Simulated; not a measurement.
# Two runs on Cu

System: Cu (8 atoms in the cell).
Method of run 1: DFT PBEsol, scalar-relativistic, plane waves, PAW, no spin polarisation.

The structure derives from an entry of the Crystallography Open Database. Text and figures count atoms from 1; the logs count them from 0 in places.

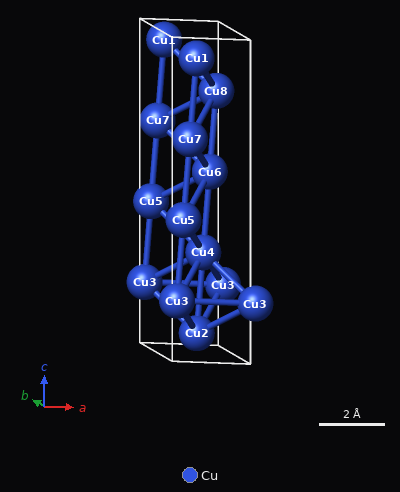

Figure 1. The structure as given in the input (ball-and-stick view of the cell of the calculation, set on other vectors, seen slightly off an axis; atoms are numbered from 1 in the order of the input). An atom can appear more than once, as a periodic image. Near neighbours in the periodic cell (some may lie outside the picture): Cu has 10 Cu at 2.25 to 2.69 Å; Cu has 12 Cu at 2.56 to 2.69 Å.

Input file, run 1:
```yaml
crystal:
  lattice:
    - [3.615, 0.0, 0.0]
    - [0.0, 1.8075, -1.8075]
    - [0.0, 8.435, 6.025]
  atoms:
    - { symbol: Cu, position: [0.0, -0.625, 0.9375] }
    - { symbol: Cu, position: [0.5, 0.4583333333, 0.0625] }
    - { symbol: Cu, position: [0.0, -0.125, 0.1875] }
    - { symbol: Cu, position: [0.5, 0.2916666667, 0.3125] }
    - { symbol: Cu, position: [0.0, -0.2916666667, 0.4375] }
    - { symbol: Cu, position: [0.5, 0.125, 0.5625] }
    - { symbol: Cu, position: [0.0, -0.4583333333, 0.6875] }
    - { symbol: Cu, position: [0.5, -0.0416666667, 0.8125] }
basis:
  ecutwfc: 420
kpoints:
  mp_grid: { grid: [13, 18, 5] }
hamiltonian:
  xc: pbesol
scf:
  occupations: { method: gaussian, width: 0.15 }
output:
  forces: true
  stress: true
  eigenvalues: true
```

Launched with:
```bash
dft run input.yaml --threads 2 --pin off --max-ram 5120MiB --backend cpu --events-out ev --progress --plain --runs-dir out
```

Hardware: 2 threads of Intel Xeon @ 2.50GHz (Skylake/Cascade Lake), 192 GiB of memory available, shared host.

Output, shortened to warnings, some set-up lines, iterations and results (run 1):
```
Basis set: ecut = 420 eV, 1843 PW (Γ), exchange–correlation on 50×36×144 points (8 copies of the dense FFT grid, shifted against one another)
Symmetry: 4 space group operations
k-points: 322 of 1170
Initial density: superposition of atomic densities (neutral atoms: chi_scale 0, normalization atom), corrected by the library's trained network
[...]
SCF iter   1: F=—  HF=-52709.771699 eV  |F-HF|=—  |Δ(HF+E_count)|=         —  Δρ=2.07e-2  dr2=2.16e-1  ethr=1.77e-3  ⟨swp⟩=4.9  Hψ=93951  notcnv=0  defer=915
SCF iter   2: F=—  HF=-52709.725600 eV  |F-HF|=—  |Δ(HF+E_count)|=   4.61e-2  Δρ=2.32e-3  dr2=5.15e-3  ethr=1.42e-4  ⟨swp⟩=2.0  Hψ=48509  notcnv=0  defer=2848
SCF iter   3: F=—  HF=-52709.723598 eV  |F-HF|=—  |Δ(HF+E_count)|=   2.00e-3  Δρ=2.33e-3  dr2=4.53e-3  ethr=3.39e-6  ⟨swp⟩=2.4  Hψ=48276  notcnv=0  defer=2848
SCF iter   4: F=—  HF=-52709.722326 eV  |F-HF|=—  |Δ(HF+E_count)|=   1.27e-3  Δρ=2.92e-4  dr2=3.13e-4  ethr=2.98e-6  ⟨swp⟩=2.2  Hψ=33995  notcnv=0  defer=2848
SCF iter   5: F=—  HF=-52709.722433 eV  |F-HF|=—  |Δ(HF+E_count)|=   1.08e-4  Δρ=2.00e-4  dr2=4.57e-5  ethr=2.06e-7  ⟨swp⟩=2.3  Hψ=39569  notcnv=0  defer=2848
SCF iter   6: F=—  HF=-52709.722390 eV  |F-HF|=—  |Δ(HF+E_count)|=   4.32e-5  Δρ=1.28e-4  dr2=5.26e-5  ethr=3.01e-8  ⟨swp⟩=2.1  Hψ=42775  notcnv=0  defer=2848
SCF iter   7: F=—  HF=-52709.722388 eV  |F-HF|=—  |Δ(HF+E_count)|=   2.27e-6  Δρ=3.13e-5  dr2=2.07e-6  ethr=3.01e-8  ⟨swp⟩=1.0  Hψ=26546  notcnv=0  defer=2848
SCF iter   8: F=-52709.722388 eV  HF=-52709.722388 eV  |F-HF|=3.17e-8  |Δ(HF+E_count)|=   1.73e-7  Δρ=9.18e-6  dr2=7.07e-8  ethr=6.58e-11  ⟨swp⟩=7.5  Hψ=149409  notcnv=0
SCF 1 converged in 8 iterations: F = -52709.722388 eV  dr2 = 7.07e-8
SCF converged after 8 iterations
Free energy (F): -52709.722388 eV
Harris-Foulkes:  -52709.722388 eV  (|F-HF|=3.17e-8)
Internal energy: -52709.696978 eV  (E = F + TS)
E sigma→0 (E₀):  -52709.709683 eV
Entropy (-TS):   -0.025410 eV (-3.176 meV/atom)
Fermi energy:    16.579027 eV
--- Per-component energies (eV) ---
  E_band       = -2890.792436
  E_kinetic    = 2401.381575
  E_local      = -32463.489639  (includes V_loc(G=0)·N_el)
  E_nonlocal   = 3133.705476
  E_hartree    = 14278.878048
  E_xc         = -712.041595
  E_vxc        = -922.894223  (∫ρ·V_xc dr)
  E_paw        = -13011.652424  (= ΣΔE_a)
  E_vpaw       = -3597.241600  (= ΣTr[D̂ρ^β])
  E_aug_tail   = 0.002137  (compensation charges beyond the density's cutoff)
  E_ewald      = -26338.130173
  E_core_change = 1.649618  (= ΣΔE_core)
  E_smearing   = -0.025410  (= −TS)
  E_closure    = 0.000000  (closes the sum)
  Σ components = -52709.722388   (vs F -52709.722388, Δ=0.00e0)
--- Forces (eV/Å), atoms counted from 1 ---
  atom   1  Cu     0.00000000    -1.11121719    -0.21622577
  atom   2  Cu     0.00000000     1.11121719     0.21622577
  atom   3  Cu     0.00000000    -0.14271443    -0.10774015
  atom   4  Cu     0.00000000     0.00562151     0.01079160
  atom   5  Cu     0.00000000    -0.00191714     0.00618242
  atom   6  Cu     0.00000000     0.00191714    -0.00618242
  atom   7  Cu     0.00000000    -0.00562151    -0.01079160
  atom   8  Cu     0.00000000     0.14271443     0.10774015
  max |Σ_I F_I| component: 2.78e-17 eV/Å
--- Stress (GPa, compression-positive) ---
       -1.039520      -0.000000      -0.000000
       -0.000000      -5.360506       0.515305
       -0.000000       0.515306      -7.613488
  P = ⅓ Tr σ = -4.6712 GPa (-46.712 kbar)
```

For run 2 the input was changed thus:
```diff
-    - [0.0, 8.435, 6.025]
+    - [0.0, 7.53125, 6.92875]
-    - { symbol: Cu, position: [0.0, -0.625, 0.9375] }
-    - { symbol: Cu, position: [0.5, 0.4583333333, 0.0625] }
-    - { symbol: Cu, position: [0.0, -0.125, 0.1875] }
-    - { symbol: Cu, position: [0.5, 0.2916666667, 0.3125] }
-    - { symbol: Cu, position: [0.0, -0.2916666667, 0.4375] }
-    - { symbol: Cu, position: [0.5, 0.125, 0.5625] }
-    - { symbol: Cu, position: [0.0, -0.4583333333, 0.6875] }
-    - { symbol: Cu, position: [0.5, -0.0416666667, 0.8125] }
+    - { symbol: Cu, position: [0.0, -0.15625, 0.9375] }
+    - { symbol: Cu, position: [0.5, 0.4895833333, 0.0625] }
+    - { symbol: Cu, position: [0.0, -0.03125, 0.1875] }
+    - { symbol: Cu, position: [0.5, 0.4479166667, 0.3125] }
+    - { symbol: Cu, position: [0.0, -0.0729166667, 0.4375] }
+    - { symbol: Cu, position: [0.5, 0.40625, 0.5625] }
+    - { symbol: Cu, position: [0.0, -0.1145833333, 0.6875] }
+    - { symbol: Cu, position: [0.5, 0.3645833333, 0.8125] }
```

Predict how the results change.

With the same functional and potentials, run 2 lies 33.4 meV per atom lower. The pressure goes from −4.67 to −5.90 GPa. The largest force goes from 1.132 to 0.642 eV/Å. The number of SCF iterations is the same. The plane waves at Γ go from 1843 to 1849.

Output, shortened to warnings, some set-up lines, iterations and results (run 2):
```
Basis set: ecut = 420 eV, 1849 PW (Γ), exchange–correlation on 50×36×144 points (8 copies of the dense FFT grid, shifted against one another)
Symmetry: 4 space group operations
k-points: 322 of 1170
Initial density: superposition of atomic densities (neutral atoms: chi_scale 0, normalization atom), corrected by the library's trained network
[...]
SCF iter   1: F=—  HF=-52710.039123 eV  |F-HF|=—  |Δ(HF+E_count)|=         —  Δρ=2.08e-2  dr2=2.14e-1  ethr=1.77e-3  ⟨swp⟩=5.0  Hψ=95266  notcnv=0  defer=1019
SCF iter   2: F=—  HF=-52709.992649 eV  |F-HF|=—  |Δ(HF+E_count)|=   4.65e-2  Δρ=2.26e-3  dr2=3.54e-3  ethr=1.41e-4  ⟨swp⟩=2.0  Hψ=48532  notcnv=0  defer=2862
SCF iter   3: F=—  HF=-52709.990672 eV  |F-HF|=—  |Δ(HF+E_count)|=   1.98e-3  Δρ=2.32e-3  dr2=3.57e-3  ethr=2.33e-6  ⟨swp⟩=2.7  Hψ=54191  notcnv=0  defer=2862
SCF iter   4: F=—  HF=-52709.989429 eV  |F-HF|=—  |Δ(HF+E_count)|=   1.24e-3  Δρ=2.66e-4  dr2=6.66e-5  ethr=2.33e-6  ⟨swp⟩=2.1  Hψ=33643  notcnv=0  defer=2862
SCF iter   5: F=—  HF=-52709.989532 eV  |F-HF|=—  |Δ(HF+E_count)|=   1.03e-4  Δρ=1.09e-4  dr2=1.12e-5  ethr=4.38e-8  ⟨swp⟩=2.3  Hψ=47854  notcnv=0  defer=2862
SCF iter   6: F=—  HF=-52709.989537 eV  |F-HF|=—  |Δ(HF+E_count)|=   4.91e-6  Δρ=7.15e-5  dr2=1.25e-5  ethr=7.36e-9  ⟨swp⟩=2.0  Hψ=43528  notcnv=0  defer=2862
SCF iter   7: F=—  HF=-52709.989536 eV  |F-HF|=—  |Δ(HF+E_count)|=   6.88e-7  Δρ=2.07e-5  dr2=2.09e-6  ethr=7.36e-9  ⟨swp⟩=1.0  Hψ=26485  notcnv=0  defer=2862
SCF iter   8: F=-52709.989536 eV  HF=-52709.989536 eV  |F-HF|=6.36e-8  |Δ(HF+E_count)|=   1.58e-7  Δρ=6.26e-6  dr2=7.53e-8  ethr=6.58e-11  ⟨swp⟩=7.5  Hψ=141089  notcnv=0
SCF 1 converged in 8 iterations: F = -52709.989536 eV  dr2 = 7.53e-8
SCF converged after 8 iterations
Free energy (F): -52709.989536 eV
Harris-Foulkes:  -52709.989536 eV  (|F-HF|=6.36e-8)
Internal energy: -52709.961176 eV  (E = F + TS)
E sigma→0 (E₀):  -52709.975356 eV
Entropy (-TS):   -0.028360 eV (-3.545 meV/atom)
Fermi energy:    16.580215 eV
--- Per-component energies (eV) ---
  E_band       = -2890.096313
  E_kinetic    = 2400.703972
  E_local      = -32418.292624  (includes V_loc(G=0)·N_el)
  E_nonlocal   = 3132.675530
  E_hartree    = 14256.773173
  E_xc         = -711.923116
  E_vxc        = -922.733419  (∫ρ·V_xc dr)
  E_paw        = -13010.952823  (= ΣΔE_a)
  E_vpaw       = -3595.983151  (= ΣTr[D̂ρ^β])
  E_aug_tail   = 0.002125  (compensation charges beyond the density's cutoff)
  E_ewald      = -26360.597031
  E_core_change = 1.649618  (= ΣΔE_core)
  E_smearing   = -0.028360  (= −TS)
  E_closure    = -0.000000  (closes the sum)
  Σ components = -52709.989536   (vs F -52709.989536, Δ=0.00e0)
--- Forces (eV/Å), atoms counted from 1 ---
  atom   1  Cu     0.00000000     0.20332510    -0.60918734
  atom   2  Cu     0.00000000    -0.20332510     0.60918734
  atom   3  Cu     0.00000000    -0.02467002    -0.05839264
  atom   4  Cu     0.00000000     0.00511947     0.00145984
  atom   5  Cu     0.00000000     0.00534219    -0.00402517
  atom   6  Cu     0.00000000    -0.00534219     0.00402517
  atom   7  Cu     0.00000000    -0.00511947    -0.00145984
  atom   8  Cu     0.00000000     0.02467002     0.05839264
  max |Σ_I F_I| component: 3.12e-17 eV/Å
--- Stress (GPa, compression-positive) ---
       -4.934642       0.000000       0.000000
        0.000000      -7.299190       0.132423
        0.000000       0.132423      -5.466928
  P = ⅓ Tr σ = -5.9003 GPa (-59.003 kbar)
```

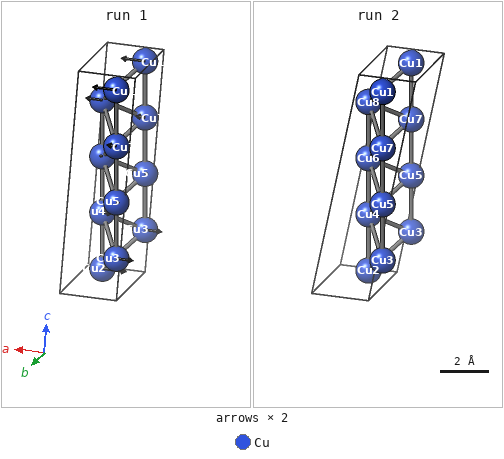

Figure 2. The two input geometries at one scale (ball-and-stick view of the cell of the calculation, set on other vectors, seen at an oblique angle). The black arrows on the first give the shifts of the atoms relative to the cell, with their mean removed, magnified 2 times. The largest moves relative to the cell, 0.56 Å, are those of Cu1 and Cu2. (The mean shift of all atoms is removed.) The drawn cell changes at constant volume: a stays at 2.556 Å, b stays at 3.615 Å, c 10.260 → 10.444 Å (+1.8 %), β 94.8° → 101.8°. Among the contacts that change: Cu1–Cu2 3.714 → 2.794 Å, Cu1–Cu3 2.694 → 3.327 Å.

The two runs side by side:

| quantity | run 1 | run 2 |
| --- | --- | --- |
| outcome | converged | converged |
| free energy per atom (eV) | −6588.7153 | −6588.7487 |
| energy per atom, smearing taken to zero (eV) | −6588.7137 | −6588.7469 |
| gap on the mesh (eV) | 0.00 | 0.00 |
| pressure (GPa) | −4.67 | −5.90 |
| largest force (eV/Å) | 1.132 | 0.642 |
| SCF iterations | 8 | 8 |
| irreducible k-points | 322 | 322 |
| plane waves at Γ | 1843 | 1849 |
| wall time (shared host) | 90 s | 87 s |

For run 2: The cell is under a tension of 5.9 GPa at this level, so it is not at its equilibrium volume.
